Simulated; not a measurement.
```xyz
4
Lattice="3.2493 0.0000 0.0000 -1.6247 2.8140 0.0000 0.0000 0.0000 5.2057" Properties=species:S:1:pos:R:3 pbc="T T T"
Zn    0.0000    1.8760    2.6029
Zn    1.6247    0.9380    0.0000
O     1.6247    0.9380    1.9730
O     0.0000    1.8760    4.5759
```

Space group P6₃mc; computed pressure about 5 GPa in this cell.

Theory: DFT PBE, plane waves, PAW.

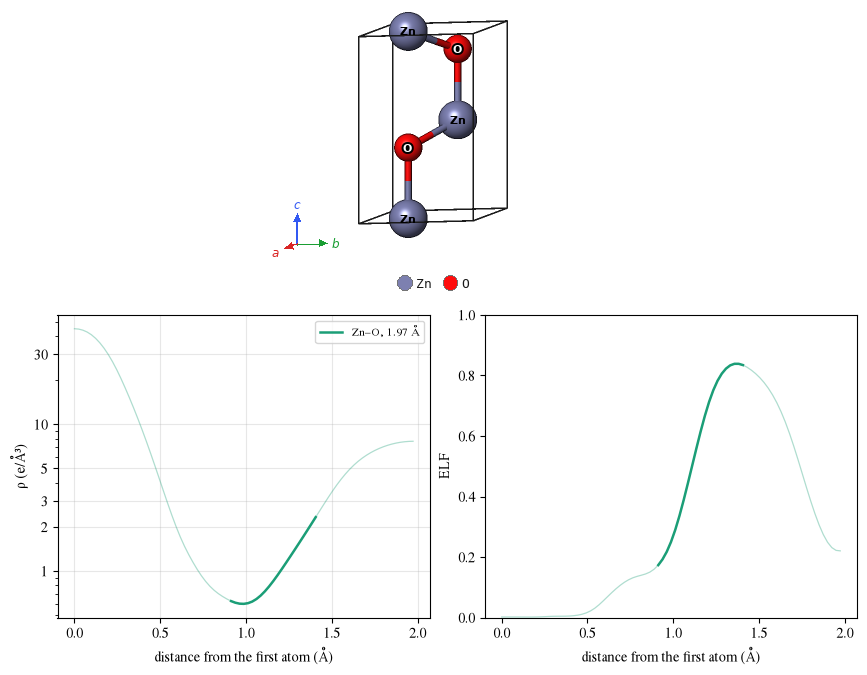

ZnO. Valence electron density and ELF along straight lines between neighbouring atoms. Thin, pale parts lie inside the atomic spheres. The structure is drawn too.

The density is the valence pseudo-density of a PAW calculation; it isn't the true density close to the nuclei.

Q: What can be read from the curves?

A: Zn–O (1.97 Å): the density is about 0.6 e/Å³ at the midpoint; the ELF peaks at about 0.85 in the valence shell of O, 0.6 Å from its nucleus, and is about 0.25 at the midpoint (no shared electron pair shows on this line).

The run behind this (4 atoms in its input) took 2.7 s of wall time on one thread of Arm Neoverse V2. The host was shared, and the program was a development build.
